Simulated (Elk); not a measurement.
**Does K2MnF4 carry moments in Elk?**

Wanted: the moments of K2MnF4 and the energy gained by spin polarisation.

Method: PBE with U = 4.00 eV on Mn d; all-electron APW+lo, Dirac cores, scalar-relativistic bands, in Elk 11.2.3 (patched build).

## (1) Starting point

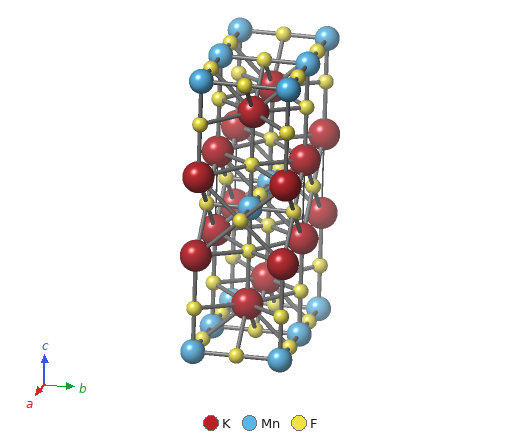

The starting structure, seen slightly off an axis (potassium red, manganese blue, fluorine yellow). 2×1×1 cells are drawn. This picture shows the conventional cell, with its axes. Some periodic images of atoms are drawn too.

The cell comes from a database of computed structures and need not be the stable phase.

## (2) Run 1 (ferro +)

The parallel start comes first: it fits the smallest cell, keeps the most symmetry and shows whether parallel moments form. A Hubbard U of customary size acts on the open shell; it was not fitted to this crystal.

Moments are seeded by fields in the spheres (the last three columns under atoms), set against the wanted direction and reduced each loop.

elk.in reads:

```
tasks
  0

xctype
  20

rgkmax
  7.0

nempty
  8

swidth
  0.001837

reducebf
  0.6

epsengy
  1e-05

maxscl
  100

lmaxi
  3

lmaxo
  10

lmaxapw
  10

spinpol
  .true.

sppath
  './'

avec
  -3.92545719638 3.92545719638 12.47713243383
  3.92545719638 -3.92545719638 12.47713243383
  3.92545719638 3.92545719638 -12.47713243383

atoms
  3
  'K.in'
  2
  0.3545995600 0.3545995600 0.0000000000   0.000000 0.000000 0.000000
  0.6454004400 0.6454004400 0.0000000000   0.000000 0.000000 0.000000
  'Mn.in'
  1
  0.0000000000 0.0000000000 0.0000000000   0.000000 0.000000 -0.450000
  'F.in'
  4
  0.1597634600 0.1597634600 0.0000000000   0.000000 0.000000 0.000000
  0.8402365400 0.8402365400 0.0000000000   0.000000 0.000000 0.000000
  0.5000000000 0.0000000000 0.5000000000   0.000000 0.000000 0.000000
  0.0000000000 0.5000000000 0.5000000000   0.000000 0.000000 0.000000

ngridk
  8 8 8

dft+u
  1 1
  2 2 0.146997 0.000000
```

The run is started by

```bash
> OMP_NUM_THREADS=4 elk
```

Numbers of over 12 decimals in the logs are rounded to 6 here.

The log of the run:

```text
Warning(init1): few empty states an atom for a second variation :    8.000000000
 they are its basis, with spin, DFT+U, afieldc (12 by default), in Hartree-Fock and RDMFT; 30 and more for pressures

--- INFO.OUT ---
┌─────────────────────────┐
│ Elk code version 11.2.3 │
└─────────────────────────┘

All units are atomic (Hartree, Bohr, etc.)

┌─────────────────────────────────────────────────┐
│ Ground-state run starting from atomic densities │
└─────────────────────────────────────────────────┘

Lattice vectors :
  -3.925457196       3.925457196       12.47713243
   3.925457196      -3.925457196       12.47713243
   3.925457196       3.925457196      -12.47713243

Reciprocal lattice vectors :
  0.6936867515E-17  0.8003125487      0.2517880347
  0.8003125487      0.6936867515E-17  0.2517880347
  0.8003125487      0.8003125487      0.3375004867E-17

Unit cell volume      :    769.0512251
Brillouin zone volume :   0.3225405608

Muffin-tin inner radius fraction :   0.1000000000E-01

Nuclei treated as point charges

Species : 1 (K)
 parameters loaded from : K.in
 name : potassium
 nuclear charge    :   -19.00000000
 electronic charge :    19.00000000
 atomic mass :    71271.84090
 muffin-tin radius :    2.400000000
 number of radial points in muffin-tin :    993
 inner part over the whole radius :   0.9891652203E-02
 number on inner part of muffin-tin    :    697
 approximate nuclear radius :   0.6514746337E-04
 number of mesh points to nuclear radius :    319
 atomic positions (lattice), magnetic fields (Cartesian) :
  1 :   0.35459956  0.35459956  0.00000000    0.00000000  0.00000000  0.00000000
  2 :  -0.35459956 -0.35459956  0.00000000    0.00000000  0.00000000  0.00000000

Species : 2 (Mn)
 parameters loaded from : Mn.in
 name : manganese
 nuclear charge    :   -25.00000000
 electronic charge :    25.00000000
 atomic mass :    100145.9370
 muffin-tin radius :    2.113885743
 number of radial points in muffin-tin :    993
 inner part over the whole radius :   0.9861367131E-02
 number on inner part of muffin-tin    :    697
 approximate nuclear radius :   0.7074591925E-04
 number of mesh points to nuclear radius :    333
 atomic positions (lattice), magnetic fields (Cartesian) :
  1 :   0.00000000  0.00000000  0.00000000    0.00000000  0.00000000 -0.45000000

Species : 3 (F)
 parameters loaded from : F.in
 name : fluorine
 nuclear charge    :   -9.000000000
 electronic charge :    9.000000000
 atomic mass :    34631.97045
 muffin-tin radius :    1.761571453
 number of radial points in muffin-tin :    593
 inner part over the whole radius :   0.9843005255E-02
 number on inner part of muffin-tin    :    408
 approximate nuclear radius :   0.5278478738E-04
 number of mesh points to nuclear radius :    176
 atomic positions (lattice), magnetic fields (Cartesian) :
  1 :   0.15976346  0.15976346  0.00000000    0.00000000  0.00000000  0.00000000
  2 :  -0.15976346 -0.15976346  0.00000000    0.00000000  0.00000000  0.00000000
  3 :   0.50000000  0.00000000  0.50000000    0.00000000  0.00000000  0.00000000
  4 :   0.00000000  0.50000000  0.50000000    0.00000000  0.00000000  0.00000000

Total number of atoms per unit cell :    7
Total muffin-tin volume :    246.9689541
 ratio of muffin-tin to unit cell volume :   0.3211345955

Spin treatment :
 spin-polarised
 global magnetic field (Cartesian) :    0.000000000       0.000000000       0.000000000
 collinear magnetisation in z-direction

Number of Bravais lattice symmetries :   16
Number of crystal symmetries         :   16
Crystal has inversion symmetry
Real symmetric eigensolver will be used

k-point grid :      8     8     8
k-point offset :    0.000000000       0.000000000       0.000000000
k-point set is reduced with full crystal symmetry group
Total number of k-points :       59

Muffin-tin radius times maximum |G+k| :    7.000000000
 using average radius
Maximum |G+k| for APW functions       :    3.509985519
Maximum (1/2)|G+k|²                   :    6.159999172
Maximum |G| for potential and density :    12.00000000
Constant for pseudocharge density :    7
 order of it for each species :   14  14  14
 order of it for pair densities of each species (exact exchange by exxq0 0: 18) :   14  11   6
Radial integration step length :    1

G-vector grid sizes :     54    54    54
Number of G-vectors :    22339

Maximum angular momentum used for
 APW functions            :   10
 outer part of muffin-tin :   10
 inner part of muffin-tin :    3

Total nuclear charge    :   -99.00000000
Total core charge       :    38.00000000
Total valence charge    :    61.00000000
Total excess charge     :    0.000000000
Total electronic charge :    99.00000000

Effective Wigner radius, rₛ :    1.228599935

Number of empty states         :     56
Total number of valence states :    174
Total number of core states    :     38

Third-order local-orbitals added for an l without core states : T
Total number of local-orbitals :     83

Exchange-correlation functional :     20     0     0
 Perdew-Burke-Ernzerhof, Phys. Rev. Lett. 77, 3865 (1996)
 gradient requirement :    1
 generalised gradient approximation (GGA)

DFT+U calculation
 fully localised limit (FLL)
 see Phys. Rev. B 52, R5467 (1995)
 species : 2 (Mn), l = 2, U =   0.14699700, J =   0.00000000

Smearing type :    3
 Fermi-Dirac
Smearing width :   0.1837000000E-02
Effective electronic temperature (K) :    580.0787206

Mixing type :    3
 Broyden mixing, J. Phys. A: Math. Gen. 17, L317 (1984)

Kohn-Sham potential initialised from atomic data

┌──────────────────────────────┐
│ Self-consistent loop started │
└──────────────────────────────┘

┌─────────────────┐
│ Loop number : 1 │
└─────────────────┘

Energies :
 Fermi                       :     0.14624780981985E-01
 sum of occupied eigenvalues :     -1584.9853471536
 electron kinetic            :      2790.7975172795
 core electron kinetic       :      2495.1109552235
 Coulomb                     :     -5392.4655939199
 Coulomb potential           :     -4149.6428934024
 nuclear-nuclear             :     -423.45771148281
 electron-nuclear            :     -5800.6317150437
 Hartree                     :      831.62383260663
 Madelung                    :     -3317.6441472187
 xc potential                :     -225.91868237929
 xc effective B-field        :    -0.394063
 external B-field            :      0.000000
 exchange                    :     -158.02552585495
 correlation                 :     -3.861662
 DFT+U                       :     0.305376
 electron entropic           :    -0.20702485728406E-03
 total energy                :     -2763.2500960561
 (external B-field energy excluded from total)

Density of states at Fermi energy :    16.55918820
[...]
Madelung                    :     -3318.0793277044
 xc potential                :     -220.43833012134
 xc effective B-field        :    -0.416808
 external B-field            :      0.000000
 exchange                    :     -158.08301445803
 correlation                 :     -3.860563
 DFT+U                       :     0.313868
 electron entropic           :    -0.38123510201247E-11
 total energy                :     -2769.3535471268
 (external B-field energy excluded from total)

Density of states at Fermi energy :   0.5443955227E-07
 (states/Hartree/unit cell)

Estimated indirect band gap :   0.1016746634
 from k-point 45 to k-point 1
Estimated direct band gap   :   0.1296034113
 at k-point 21

Charges :
 core                        :    38.00000000
 valence                     :    61.00000000
 interstitial                :    5.703039855
 muffin-tins (core leakage)
  species : 1 (K)
   atom 1                    :    17.52945572     ( -0.1023031011E-06)
   atom 2                    :    17.52945572     ( -0.1023031011E-06)
  species : 2 (Mn)
   atom 1                    :    22.96794247     ( -0.2172917934E-06)
  species : 3 (F)
   atom 1                    :    8.830282309     ( -0.2846830234E-06)
   atom 2                    :    8.830282309     ( -0.2846830234E-06)
   atom 3                    :    8.804770809     ( -0.2846788876E-06)
   atom 4                    :    8.804770809     ( -0.2846788876E-06)
 total in muffin-tins        :    93.29696014
 total calculated charge     :    99.00001179
 total charge                :    99.00000000
 error                       :   0.1178542547E-04

Moments :
 interstitial                :   0.3021454988
 muffin-tins
  species : 1 (K)
   atom 1                    :   0.1420256045E-02
   atom 2                    :   0.1420256045E-02
  species : 2 (Mn)
   atom 1                    :    4.497197118
  species : 3 (F)
   atom 1                    :   0.3420136962E-01
   atom 2                    :   0.3420136962E-01
   atom 3                    :   0.6470717954E-01
   atom 4                    :   0.6470717954E-01
 total in muffin-tins        :    4.697854728
 total moment                :    5.000000227

RMS change in Kohn-Sham potential (target) :    1.958825699     (  0.1000000000E-05)
Absolute change in total energy (target)   :    6.103451071     (  0.1000000000E-04)

[... loops 3 to 17 left out ...]

┌──────────────────┐
│ Loop number : 18 │
└──────────────────┘

Energies :
 Fermi                       :     0.128619
 sum of occupied eigenvalues :     -1572.0797982442
 electron kinetic            :      2785.1817699973
 core electron kinetic       :      2494.6515310810
 Coulomb                     :     -5387.1175051252
 Coulomb potential           :     -4148.8320915162
 nuclear-nuclear             :     -423.45771148281
 electron-nuclear            :     -5790.5903120513
 Hartree                     :      826.93051840886
 Madelung                    :     -3312.7014593671
 xc potential                :     -208.01278507167
 xc effective B-field        :    -0.416689
 external B-field            :      0.000000
 exchange                    :     -157.27693201111
 correlation                 :     -3.856631
 DFT+U                       :     0.315695
 electron entropic           :    -0.37590573450046E-11
 total energy                :     -2762.7536038065
 (external B-field energy excluded from total)

Density of states at Fermi energy :   0.5444217542E-07
 (states/Hartree/unit cell)

Estimated indirect band gap :   0.9444631782E-01
 from k-point 45 to k-point 1
Estimated direct band gap   :   0.1521107684
 at k-point 1

Charges :
 core                        :    38.00000000
 valence                     :    61.00000000
 interstitial                :    6.288458090
 muffin-tins (core leakage)
  species : 1 (K)
   atom 1                    :    17.60795232     ( -0.1015963207E-06)
   atom 2                    :    17.60795232     ( -0.1015963207E-06)
  species : 2 (Mn)
   atom 1                    :    23.03172367     ( -0.2172902480E-06)
  species : 3 (F)
   atom 1                    :    8.594569061     ( -0.2846551239E-06)
   atom 2                    :    8.594569061     ( -0.2846551239E-06)
   atom 3                    :    8.637387744     ( -0.2846510370E-06)
   atom 4                    :    8.637387744     ( -0.2846510370E-06)
 total in muffin-tins        :    92.71154191
 total calculated charge     :    99.00001074
 total charge                :    99.00000000
 error                       :   0.1074095908E-04

Moments :
 interstitial                :   0.3097582512
 muffin-tins
  species : 1 (K)
   atom 1                    :   0.6229034654E-03
   atom 2                    :   0.6229034654E-03
  species : 2 (Mn)
   atom 1                    :    4.513278859
  species : 3 (F)
   atom 1                    :   0.3060731345E-01
   atom 2                    :   0.3060731345E-01
   atom 3                    :   0.5725126021E-01
   atom 4                    :   0.5725126021E-01
 total in muffin-tins        :    4.690241813
 total moment                :    5.000000064

RMS change in Kohn-Sham potential (target) :   0.2039850189E-06 (  0.1000000000E-05)
Absolute change in total energy (target)   :   0.3202299922E-05 (  0.1000000000E-04)

Convergence targets achieved

┌──────────────────┐
│ Loop number : 19 │
└──────────────────┘

Energies :
 Fermi                       :     0.128619
 sum of occupied eigenvalues :     -1572.0797955519
 electron kinetic            :      2785.1817723235
 core electron kinetic       :      2494.6515301528
 Coulomb                     :     -5387.1175059661
 Coulomb potential           :     -4148.8320925069
 nuclear-nuclear             :     -423.45771148281
 electron-nuclear            :     -5790.5903127391
 Hartree                     :      826.93051825575
 Madelung                    :     -3312.7014597127
 xc potential                :     -208.01278524251
 xc effective B-field        :    -0.416689
 external B-field            :      0.000000
 exchange                    :     -157.27693207303
 correlation                 :     -3.856631
 DFT+U                       :     0.315695
 electron entropic           :    -0.37590655426772E-11
 total energy                :     -2762.7536023896
 (external B-field energy excluded from total)

Density of states at Fermi energy :   0.5444230059E-07
 (states/Hartree/unit cell)

Estimated indirect band gap :   0.9444612078E-01
 from k-point 45 to k-point 1
Estimated direct band gap   :   0.1521105212
 at k-point 1

Charges :
 core                        :    38.00000000
 valence                     :    61.00000000
 interstitial                :    6.288457982
 muffin-tins (core leakage)
  species : 1 (K)
   atom 1                    :    17.60795237     ( -0.1015958819E-06)
   atom 2                    :    17.60795237     ( -0.1015958819E-06)
  species : 2 (Mn)
   atom 1                    :    23.03172363     ( -0.2172897080E-06)
  species : 3 (F)
   atom 1                    :    8.594568984     ( -0.2846550644E-06)
   atom 2                    :    8.594568984     ( -0.2846550644E-06)
   atom 3                    :    8.637387842     ( -0.2846507545E-06)
   atom 4                    :    8.637387842     ( -0.2846507545E-06)
 total in muffin-tins        :    92.71154202
 total calculated charge     :    99.00001074
 total charge                :    99.00000000
 error                       :   0.1074095768E-04

Moments :
 interstitial                :   0.3097575281
 muffin-tins
  species : 1 (K)
   atom 1                    :   0.6228928790E-03
   atom 2                    :   0.6228928790E-03
  species : 2 (Mn)
   atom 1                    :    4.513278452
  species : 3 (F)
   atom 1                    :   0.3060759610E-01
   atom 2                    :   0.3060759610E-01
   atom 3                    :   0.5725155293E-01
   atom 4                    :   0.5725155293E-01
 total in muffin-tins        :    4.690242536
 total moment                :    5.000000064

┌──────────────────────────────┐
│ Self-consistent loop stopped │
└──────────────────────────────┘

Wrote STATE.OUT
```

The job ended after 22 min (4 threads of Arm Neoverse V2, shared host; peak memory 0.86 GiB).

Spin moment in the muffin-tin sphere by atom:

```csv
atom,spin moment in the muffin-tin sphere (μB)
K1,0.00
K2,0.00
Mn3,4.51
F4,0.03
F5,0.03
F6,0.06
F7,0.06
```

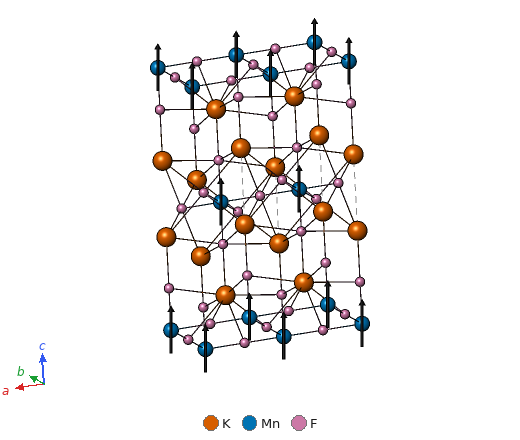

Spin moment in the muffin-tin sphere as arrows, the longest 4.51 μB. Up and down stand for the sign. Arrows give size and sign along the axis of quantisation, drawn up and down the page. 2×1×1 conventional cells are drawn. Some periodic images of atoms are drawn too.

Read from the output:

```
density of states at the Fermi level : 2.00e-9 states/eV/cell
moment between the spheres           : 0.3098 μB
magnetization                        : 5 μB
final state                          : ferromagnetic
```

After 19 cycles the largest moment stands at 4.51 μB.

(Continued in part 2 of 2.)

[Logs and program files are shortened in this print: banners, set-up blocks, solver, clock and traceback lines can be left out without a mark of their own.]

[Logs are printed without paths, hosts, clocks, repeated set-up lines and the standing remarks that a program may print on its own settings, such as how far it seeks lower states.]

[Hosts, paths, dates, database ids (printed as entryN), source tags and the programs' standing remarks are cut or masked in the printed files.]

[Where a cell is said to come from a database of computed structures, the database is the Materials Project.]
